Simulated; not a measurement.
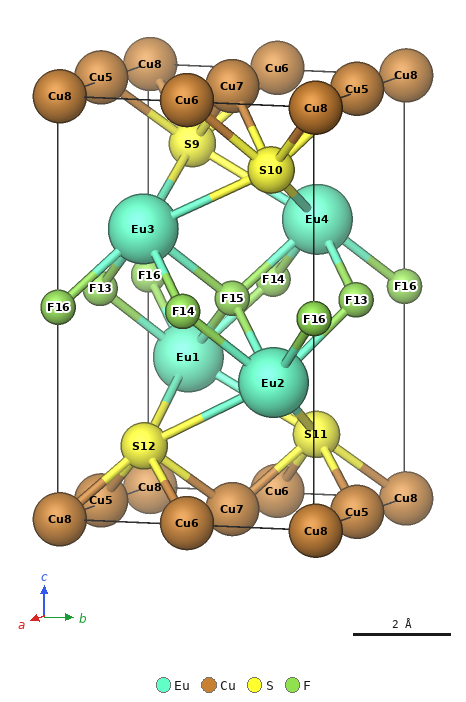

The structure as given in the input (ball-and-stick view of the cell of the calculation, seen slightly off an axis; atoms are numbered from 1 in the order of the input). An atom can appear more than once, as a periodic image.

**Run report: EuCuSF, geometry relaxation (part 1 of 3)**

The run: geometry relaxation of EuCuSF (P1, 16 atoms in the cell). Method and program: DFT PBE+U, scalar-relativistic, plane waves, PAW, Ueff = 6 eV on Eu f; Ueff = 7 eV on Cu d, spin-polarised.

The structure derives from an entry of the Crystallography Open Database. It belongs to a series of runs on one base structure; here: the perfect supercell shaken and relaxed. Figures and captions count atoms from 1; the log counts them from 0 in places.

### The input
```yaml
crystal:
  lattice:
    - [-3.9733848796, 3.9733848796, 0.0]
    - [-3.9733848796, -3.9733848796, 0.0]
    - [0.0, 0.0, 8.8274420565]
  atoms:
    - { symbol: Eu, position: [0.2551385044, 0.2466628583, 0.3327086813], spin: 7.42 }
    - { symbol: Eu, position: [0.7476564756, 0.7531878896, 0.3235366], spin: 7.42 }
    - { symbol: Eu, position: [0.7514482497, 0.2457513051, 0.6732593503], spin: 7.42 }
    - { symbol: Eu, position: [0.2429975724, 0.746564153, 0.6707099365], spin: 7.42 }
    - { symbol: Cu, position: [0.4996069746, -0.0076548404, 0.0054859977] }
    - { symbol: Cu, position: [-0.0004629282, 0.5043807662, 0.0037435802] }
    - { symbol: Cu, position: [0.4930909551, 0.5024876551, -0.0017616282] }
    - { symbol: Cu, position: [-0.0100642692, 0.0040108365, -0.0014673383] }
    - { symbol: S, position: [0.2434577751, 0.2581296867, 0.8365296027] }
    - { symbol: S, position: [0.7502498032, 0.7449110604, 0.8259708069] }
    - { symbol: S, position: [0.2419857469, 0.7425877124, 0.162083251] }
    - { symbol: S, position: [0.7522506914, 0.2498236765, 0.1606089706] }
    - { symbol: F, position: [0.4911568163, -0.0146536405, 0.5057365957] }
    - { symbol: F, position: [-0.0001699775, 0.487390301, 0.5036244766] }
    - { symbol: F, position: [0.497499744, 0.5038968458, 0.496919745] }
    - { symbol: F, position: [0.9999651658, 1.001010182, 0.5005644426] }
basis:
  ecutwfc: 420
  xc_grid: 2
kpoints:
  mp_grid: { grid: [3, 3, 2], shift: [0.0, 0.0, 0.5] }
hamiltonian:
  xc: pbe
  hubbard:
    sites:
      - { species: Eu, l: f, u_eff: 6.0 }
      - { species: Cu, l: d, u_eff: 7.0 }
scf:
  occupations: { method: gaussian, width: 0.02 }
  lower_state_search: "off"
output:
  forces: true
  stress: false
  eigenvalues: true
  populations: true
  hubbard: { sites: [{ species: Eu, l: f }] }
magnetization:
  spin_polarized: true
relax:
  adjacent_minimum: "off"
  f_tol: 0.03
  max_steps: 25
```

Run on 8 threads of Intel Xeon (Granite Rapids), 32 GiB of memory available, shared host.

Launched with:
```bash
dft run input.yaml --threads 8 --pin off --max-ram 14336MiB --backend cpu --events-out ev --progress --plain --runs-dir out
```

### What the program printed
```
Eu: projections on atomic orbitals take those of the free atom [Kr 4d10] 4f7 5s2 5p6 5d0 6s2, of charge +0.00 (hamiltonian.pseudopotentials.projection_atoms); the dataset's partial waves leave at most 1.0e-3 of an orbital's norm unspanned inside its sphere
Cu: projections on atomic orbitals take those of the free atom [Ne] 3s2 3p6 3d10 4s1, of charge +0.00 (hamiltonian.pseudopotentials.projection_atoms); the dataset's partial waves leave at most 2.0e-6 of an orbital's norm unspanned inside its sphere
S: projections on atomic orbitals take those of the free atom [Ne] 3s2 3p4, of charge +0.00 (hamiltonian.pseudopotentials.projection_atoms); the dataset's partial waves leave at most 1.6e-7 of an orbital's norm unspanned inside its sphere
F: projections on atomic orbitals take those of the free atom [He] 2s2 2p5, of charge +0.00 (hamiltonian.pseudopotentials.projection_atoms); the dataset's partial waves leave at most 1.6e-8 of an orbital's norm unspanned inside its sphere
Engine: dft, x86_64-unknown-linux-gnu
Pseudopotentials: kind: paw
Pseudopotential: Eu, paw, valence charge 17, recommended cutoff 420 eV (normal), Eu.paw
Pseudopotential: Cu, paw, valence charge 19, recommended cutoff 420 eV (normal), Cu.paw
Pseudopotential: S, paw, valence charge 6, recommended cutoff 420 eV (normal), S.paw
Pseudopotential: F, paw, valence charge 7, recommended cutoff 420 eV (normal), F.paw
Functional definition: PBE
  parameter kappa = 0.804
  parameter beta = 0.06672455060314922
  exchange = pbe_x(kappa = kappa, mu = beta*pi^2/3)
  correlation = pbe_c(beta = beta)
Crystal: 16 atoms, lattice volume = 278.732 Å³
Basis set: ecut = 420 eV, 5441 PW (Γ), exchange–correlation on 80×80×120 points (8 copies of the dense FFT grid, shifted against one another)
Bands: 136, of which v1, the nominal top of the filled ones, is band 98 counted from 1 (97 counted from 0)
Symmetry: 1 space group operations
Space group: P1 (ITA 1), of the structure as read, at distance tolerance 6.5e-5 Å
Magnetic group: BNS 1.1 (UNI 1), of the structure as read, at distance tolerance 6.5e-5 Å
k-points: 9 of 18 (time reversal used)
Non-local potential: Eu, projectors of the file, l = 0: 3, l = 1: 2, l = 2: 2, l = 3: 3
Non-local potential: Cu, projectors of the file, l = 0: 3, l = 1: 2, l = 2: 3, l = 3: 1
Non-local potential: S, projectors of the file, l = 0: 2, l = 1: 2, l = 2: 2
Non-local potential: F, projectors of the file, l = 0: 2, l = 1: 2, l = 2: 1
PAW form: soft (Blöchl's): semilocal exchange-correlation on the pseudo side does not see the compensation charge
PAW one-centre angular grid: Eu, 590 points (default); XC on 64 Gauss nodes
PAW one-centre angular grid: Cu, 590 points (default); XC on 64 Gauss nodes
PAW one-centre angular grid: S, 110 points (default); XC on 64 Gauss nodes
PAW one-centre angular grid: F, 110 points (default); XC on 64 Gauss nodes
Initial density: superposition of atomic densities (chi_scale 0.1, normalization cell, long waves kept whole (reshape's long-wave potential 6.19 eV rms))
Starting moments: Σ|m| = 29.68 μB on 4 of 16 sites
Initial wavefunctions: pseudopotential atomic-orbital guess
Functional: x = pbe(κ = 0.804, μ = 0.2195149727645171), c = pbe(β = 0.06672455060314922)
SCF iter   1: F=—  HF=-68686.994156 eV  |F-HF|=—  |Δ(HF+E_count)|=         —  Δρ=3.54e-1 (↑3.54e-1 ↓3.36e-1)  dr2=3.81e3  dr2_m=9.38e1  M=27.556 μB ∫|m|=28.315 μB  β_m=1.00  ethr=3.10e-3  ⟨swp⟩=11.3  Hψ=14188  notcnv=0  defer=23
preconditioner: auto → Kerker (q_TF=auto, 2.573 Å⁻¹)  [metal: Δε(μ)=0.008 eV  Ē_g=16.532 eV  σ=0.020 eV  W_gap=0.22  n_scr=74 (ndim 8)  ℏωp=27.8 eV  f_vac=0.000  D(μ)=15.12/eV (n_scr^D=140)]
spin=Collinear: Kerker preconditioning applied to the charge; magnetization (m = ρ↑ − ρ↓) channel mixes plain (no charge-response kernel on spin).
SCF iter   2: F=—  HF=-68464.741805 eV  |F-HF|=—  |Δ(HF+E_count)|=    2.22e2  Δρ=3.54e-1 (↑3.54e-1 ↓1.10e-1)  dr2=1.07e3  dr2_m=6.70e1  M=15.795 μB ∫|m|=16.611 μB  β_m=0.30  ethr=3.10e-3  ⟨swp⟩=5.2  Hψ=8630  notcnv=0  defer=313
SCF iter   3: F=—  HF=-68497.633053 eV  |F-HF|=—  |Δ(HF+E_count)|=    3.29e1  Δρ=5.68e-1 (↑3.53e-1 ↓5.68e-1)  dr2=2.06e3  dr2_m=1.64e2  M=8.002 μB ∫|m|=9.563 μB  β_m=0.30  ethr=3.10e-3  ⟨swp⟩=5.9  Hψ=8495  notcnv=0  defer=315
SCF iter   4: F=—  HF=-68489.755397 eV  |F-HF|=—  |Δ(HF+E_count)|=    7.88e0  Δρ=4.03e-1 (↑3.99e-1 ↓4.03e-1)  dr2=1.90e3  dr2_m=8.28e1  M=7.519 μB ∫|m|=8.072 μB  β_m=0.30  ethr=3.10e-3  ⟨swp⟩=11.1  Hψ=8497  notcnv=0  defer=374
SCF iter   5: F=—  HF=-68445.087154 eV  |F-HF|=—  |Δ(HF+E_count)|=    4.47e1  Δρ=3.07e-1 (↑3.07e-1 ↓2.00e-1)  dr2=1.03e3  dr2_m=4.94e1  M=16.739 μB ∫|m|=16.961 μB  β_m=0.30  ethr=3.10e-3  ⟨swp⟩=10.9  Hψ=8017  notcnv=0  defer=402
SCF iter   6: F=—  HF=-68433.285423 eV  |F-HF|=—  |Δ(HF+E_count)|=    1.18e1  Δρ=3.65e-1 (↑3.65e-1 ↓3.21e-1)  dr2=1.22e3  dr2_m=7.88e1  M=14.222 μB ∫|m|=14.590 μB  β_m=0.30  ethr=3.10e-3  ⟨swp⟩=8.8  Hψ=7101  notcnv=0  defer=380
SCF iter   7: F=—  HF=-68481.494849 eV  |F-HF|=—  |Δ(HF+E_count)|=    4.82e1  Δρ=4.83e-1 (↑4.83e-1 ↓4.79e-1)  dr2=2.38e3  dr2_m=1.14e2  M=0.000 μB ∫|m|=0.759 μB  β_m=0.30  ethr=3.10e-3  ⟨swp⟩=12.6  Hψ=10479  notcnv=0  defer=395
SCF iter   8: F=—  HF=-68402.940149 eV  |F-HF|=—  |Δ(HF+E_count)|=    7.86e1  Δρ=3.36e-1 (↑3.36e-1 ↓2.29e-1)  dr2=5.25e1  dr2_m=1.97e2  M=28.000 μB ∫|m|=28.006 μB  β_m=1.00  ethr=3.10e-3  ⟨swp⟩=8.5  Hψ=6989  notcnv=0  defer=358
SCF iter   9: F=—  HF=-68392.320923 eV  |F-HF|=—  |Δ(HF+E_count)|=    1.06e1  Δρ=9.94e-2 (↑9.94e-2 ↓2.09e-2)  dr2=2.21e1  dr2_m=8.15e0  M=28.000 μB ∫|m|=28.477 μB  β_m=1.00  ethr=3.10e-3  ⟨swp⟩=7.5  Hψ=6328  notcnv=0  defer=346
SCF iter  10: F=—  HF=-68408.165259 eV  |F-HF|=—  |Δ(HF+E_count)|=    1.58e1  Δρ=6.44e-2 (↑6.44e-2 ↓1.38e-2)  dr2=1.70e1  dr2_m=2.20e0  M=28.000 μB ∫|m|=28.498 μB  β_m=0.30  ethr=3.10e-3  ⟨swp⟩=9.2  Hψ=6002  notcnv=0  defer=355
Mixer restart at iter 10: flushing history
spin-set hold released at iteration 10 (site moments contracting): the magnetisation degrees of freedom join the quasi-Newton model from the next iteration; the mixer history was flushed
SCF iter  11: F=—  HF=-68416.968232 eV  |F-HF|=—  |Δ(HF+E_count)|=    8.80e0  Δρ=3.58e-2 (↑3.58e-2 ↓1.25e-2)  dr2=8.07e0  dr2_m=5.11e-1  M=28.000 μB ∫|m|=28.479 μB  β_m=0.54  ethr=3.10e-3  ⟨swp⟩=9.2  Hψ=7706  notcnv=0  defer=392
SCF iter  12: F=—  HF=-68426.613757 eV  |F-HF|=—  |Δ(HF+E_count)|=    9.65e0  Δρ=9.16e-3 (↑7.80e-3 ↓9.16e-3)  dr2=1.48e0  dr2_m=3.08e-2  M=28.000 μB ∫|m|=28.443 μB  β_m=0.58  ethr=3.10e-3  ⟨swp⟩=11.4  Hψ=9964  notcnv=0  defer=419
SCF iter  13: F=—  HF=-68426.650401 eV  |F-HF|=—  |Δ(HF+E_count)|=   3.66e-2  Δρ=6.45e-3 (↑6.45e-3 ↓5.00e-3)  dr2=4.40e-1  dr2_m=3.51e-2  M=28.000 μB ∫|m|=28.394 μB  β_m=0.79  ethr=7.53e-4  ⟨swp⟩=8.7  Hψ=6365  notcnv=0  defer=395
SCF iter  14: F=—  HF=-68426.614444 eV  |F-HF|=—  |Δ(HF+E_count)|=   3.60e-2  Δρ=3.09e-3 (↑3.09e-3 ↓2.46e-3)  dr2=1.23e-1  dr2_m=2.79e-3  M=28.000 μB ∫|m|=28.390 μB  β_m=0.77  ethr=2.25e-4  ⟨swp⟩=6.4  Hψ=5368  notcnv=0  defer=421
SCF iter  15: F=—  HF=-68426.602457 eV  |F-HF|=—  |Δ(HF+E_count)|=   1.20e-2  Δρ=2.39e-3 (↑2.39e-3 ↓2.25e-3)  dr2=6.94e-2  dr2_m=8.53e-4  M=28.000 μB ∫|m|=28.377 μB  β_m=0.66  ethr=6.27e-5  ⟨swp⟩=5.7  Hψ=5340  notcnv=0  defer=404
SCF iter  16: F=—  HF=-68426.592797 eV  |F-HF|=—  |Δ(HF+E_count)|=   9.66e-3  Δρ=9.85e-4 (↑9.83e-4 ↓9.85e-4)  dr2=3.24e-2  dr2_m=5.41e-5  M=28.000 μB ∫|m|=28.373 μB  β_m=0.70  ethr=3.54e-5  ⟨swp⟩=5.7  Hψ=5091  notcnv=0  defer=392
SCF iter  17: F=—  HF=-68426.591309 eV  |F-HF|=—  |Δ(HF+E_count)|=   1.49e-3  Δρ=6.52e-4 (↑6.52e-4 ↓4.89e-4)  dr2=1.65e-2  dr2_m=1.27e-4  M=28.000 μB ∫|m|=28.372 μB  β_m=0.66  ethr=1.65e-5  ⟨swp⟩=5.3  Hψ=4095  notcnv=0  defer=385
SCF iter  18: F=—  HF=-68426.588692 eV  |F-HF|=—  |Δ(HF+E_count)|=   2.62e-3  Δρ=3.46e-4 (↑3.46e-4 ↓2.96e-4)  dr2=6.09e-3  dr2_m=1.82e-5  M=28.000 μB ∫|m|=28.372 μB  β_m=0.80  ethr=8.40e-6  ⟨swp⟩=5.1  Hψ=3769  notcnv=0  defer=376
SCF iter  19: F=—  HF=-68426.587807 eV  |F-HF|=—  |Δ(HF+E_count)|=   8.86e-4  Δρ=2.24e-4 (↑2.24e-4 ↓2.01e-4)  dr2=2.41e-3  dr2_m=1.11e-5  M=28.000 μB ∫|m|=28.371 μB  β_m=0.90  ethr=3.11e-6  ⟨swp⟩=4.9  Hψ=3597  notcnv=0  defer=374
SCF iter  20: F=—  HF=-68426.587452 eV  |F-HF|=—  |Δ(HF+E_count)|=   3.55e-4  Δρ=2.89e-4 (↑2.89e-4 ↓2.64e-4)  dr2=8.32e-4  dr2_m=5.60e-6  M=28.000 μB ∫|m|=28.372 μB  β_m=0.77  ethr=1.23e-6  ⟨swp⟩=4.3  Hψ=4180  notcnv=0  defer=366
SCF iter  21: F=—  HF=-68426.587310 eV  |F-HF|=—  |Δ(HF+E_count)|=   1.42e-4  Δρ=1.44e-4 (↑1.42e-4 ↓1.44e-4)  dr2=2.36e-4  dr2_m=3.30e-7  M=28.000 μB ∫|m|=28.372 μB  β_m=0.68  ethr=4.25e-7  ⟨swp⟩=3.6  Hψ=4565  notcnv=0  defer=364
SCF iter  22: F=—  HF=-68426.587274 eV  |F-HF|=—  |Δ(HF+E_count)|=   3.61e-5  Δρ=1.09e-4 (↑1.09e-4 ↓1.06e-4)  dr2=8.64e-5  dr2_m=2.70e-7  M=28.000 μB ∫|m|=28.373 μB  β_m=0.62  ethr=1.20e-7  ⟨swp⟩=3.0  Hψ=4293  notcnv=0  defer=360
SCF iter  23: F=-68426.587261 eV  HF=-68426.587266 eV  |F-HF|=4.60e-6  |Δ(HF+E_count)|=   7.91e-6  Δρ=3.19e-5 (↑3.19e-5 ↓2.86e-5)  dr2=1.46e-5  dr2_m=1.22e-7  M=28.000 μB ∫|m|=28.373 μB  ethr=1.15e-8  ⟨swp⟩=16.4  Hψ=19765  notcnv=0
SCF 1 converged in 23 iterations: F = -68426.587261 eV  dr2 = 1.46e-5
  greatest PAW one-centre occupation: 1.000 electrons in one spin orbital (limit 2), on the Cu atom at site 4 (counted from 0), in its partial waves of l = 0
relax step   1: F+E_penalty+E_count = -68426.58726107 eV  Δ(F+E_penalty+E_count) = +0.000e0 eV  max|allowed force component| = 4.605e-1 eV/Å  Δτ_max = 0.0000 Å  (23 SCF iters, dr2 threshold 2.25e-5 eV, accepted)
Initial density: handed on by an earlier stage of this run
Starting moments: Σ|m| = 29.68 μB on 4 of 16 sites; this step starts from the density that it was given
Initial wavefunctions: those handed on with the density
iter 1 solved again at ethr=5.85e-4 eV; its pass at ethr=3.10e-3 eV (dr2=1.15e0 eV) is discarded
SCF iter   1: F=—  HF=-68421.024388 eV  |F-HF|=—  |Δ(HF+E_count)|=         —  Δρ=6.88e-2 (↑6.88e-2 ↓5.19e-2)  dr2=1.14e0  dr2_m=9.13e0  M=28.000 μB ∫|m|=28.372 μB  β_m=0.30  ethr=5.85e-4  ⟨swp⟩=1.0  Hψ=11038  notcnv=0  defer=329
preconditioner: auto → Resta (q_TF=auto, 2.573 Å⁻¹)  ε∞=5.2  [insulator: Δε(μ)=2.111 eV  Ē_g=13.617 eV  σ=0.020 eV  W_gap=1.00  n_scr=74 (ndim 8)  ℏωp=27.8 eV  f_vac=0.021  D(μ)=0.00/eV (n_scr^D=0)  ε∞_Penn≈5.2]
spin=Collinear: Resta preconditioning applied to the charge; magnetization (m = ρ↑ − ρ↓) channel mixes plain (no charge-response kernel on spin).
SCF iter   2: F=—  HF=-68423.638001 eV  |F-HF|=—  |Δ(HF+E_count)|=    2.61e0  Δρ=4.89e-2 (↑4.89e-2 ↓3.81e-2)  dr2=4.44e-1  dr2_m=4.77e0  M=28.000 μB ∫|m|=28.376 μB  β_m=0.65  ethr=5.84e-4  ⟨swp⟩=2.6  Hψ=3902  notcnv=0  defer=329
SCF iter   3: F=—  HF=-68426.591434 eV  |F-HF|=—  |Δ(HF+E_count)|=    2.95e0  Δρ=3.34e-3 (↑3.34e-3 ↓2.65e-3)  dr2=3.87e-2  dr2_m=9.91e-3  M=28.000 μB ∫|m|=28.366 μB  β_m=0.62  ethr=2.26e-4  ⟨swp⟩=4.2  Hψ=5718  notcnv=0  defer=332
SCF iter   4: F=—  HF=-68426.580580 eV  |F-HF|=—  |Δ(HF+E_count)|=   1.09e-2  Δρ=1.43e-3 (↑1.43e-3 ↓1.37e-3)  dr2=1.01e-2  dr2_m=1.20e-3  M=28.000 μB ∫|m|=28.376 μB  β_m=0.59  ethr=1.97e-5  ⟨swp⟩=2.7  Hψ=4686  notcnv=0  defer=361
SCF iter   5: F=—  HF=-68426.578239 eV  |F-HF|=—  |Δ(HF+E_count)|=   2.34e-3  Δρ=6.81e-4 (↑6.81e-4 ↓6.06e-4)  dr2=2.13e-3  dr2_m=2.52e-4  M=28.000 μB ∫|m|=28.374 μB  β_m=0.50  ethr=5.13e-6  ⟨swp⟩=2.2  Hψ=4563  notcnv=0  defer=359
SCF iter   6: F=—  HF=-68426.577487 eV  |F-HF|=—  |Δ(HF+E_count)|=   7.52e-4  Δρ=1.75e-4 (↑1.64e-4 ↓1.75e-4)  dr2=1.48e-4  dr2_m=3.37e-5  M=28.000 μB ∫|m|=28.374 μB  β_m=0.65  ethr=1.09e-6  ⟨swp⟩=2.0  Hψ=3975  notcnv=0  defer=359
SCF iter   7: F=—  HF=-68426.577498 eV  |F-HF|=—  |Δ(HF+E_count)|=   1.14e-5  Δρ=6.28e-5 (↑6.28e-5 ↓5.78e-5)  dr2=3.35e-5  dr2_m=1.88e-6  M=28.000 μB ∫|m|=28.374 μB  β_m=0.68  ethr=7.56e-8  ⟨swp⟩=2.0  Hψ=3457  notcnv=0  defer=359
SCF iter   8: F=—  HF=-68426.577502 eV  |F-HF|=—  |Δ(HF+E_count)|=   3.98e-6  Δρ=4.15e-5 (↑4.15e-5 ↓4.02e-5)  dr2=1.45e-5  dr2_m=1.82e-7  M=28.000 μB ∫|m|=28.374 μB  β_m=0.61  ethr=6.76e-9  ⟨swp⟩=13.0  Hψ=12876  notcnv=0
SCF iter   9: F=-68426.577499 eV  HF=-68426.577501 eV  |F-HF|=2.69e-6  |Δ(HF+E_count)|=   1.21e-6  Δρ=2.05e-5 (↑2.05e-5 ↓2.00e-5)  dr2=3.79e-6  dr2_m=3.48e-8  M=28.000 μB ∫|m|=28.374 μB  ethr=6.76e-9  ⟨swp⟩=5.4  Hψ=9055  notcnv=0
SCF 2 converged in 9 iterations: F = -68426.577499 eV  dr2 = 3.79e-6
relax step   2: F+E_penalty+E_count = -68426.57749855 eV  Δ(F+E_penalty+E_count) = +9.763e-3 eV  max|allowed force component| = 3.049e-1 eV/Å  Δτ_max = 0.1937 Å  (9 SCF iters, dr2 threshold 1.33e-5 eV, rejected (line search))
iter 1 solved again at ethr=4.05e-4 eV; its pass at ethr=3.10e-3 eV (dr2=7.93e-1 eV) is discarded
```

Time and hardware: the PBE+U relaxation behind this (16 atoms in its input) took 57 s of wall time on 8 threads of Intel Xeon 6975P-C (Granite Rapids). The machine was shared, so the time is rough. The program was a development build.
